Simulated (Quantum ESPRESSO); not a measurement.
# Atoms in Al

Corundum (Al) (space group Fm3̄m, No. 225), a = 4.009 Å. Cell and atoms were relaxed with PBEsol in Quantum ESPRESSO.

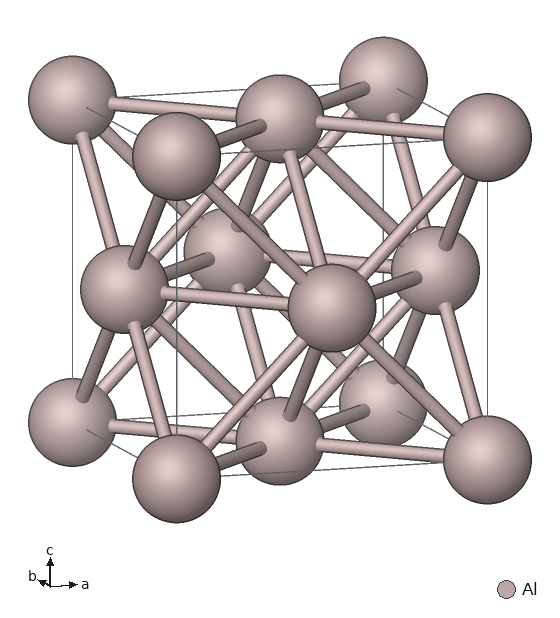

The frame is the conventional cell.

Around each Al lie twelve Al, at the corners of a regular cuboctahedron, 2.84 Å away.

With 4 formula units in a cell of 64.5 Å³ the density is 2.78 g/cm³.

The run (Quantum ESPRESSO's pw.x, cell relaxation, PBEsol, Al, 1 atom, k-mesh 14×14×14, cutoff 612.3 eV) took 6.7 s on 4 MPI ranks of Arm Neoverse V1, shared host.

[This study's Quantum ESPRESSO runs used version 7.5.]
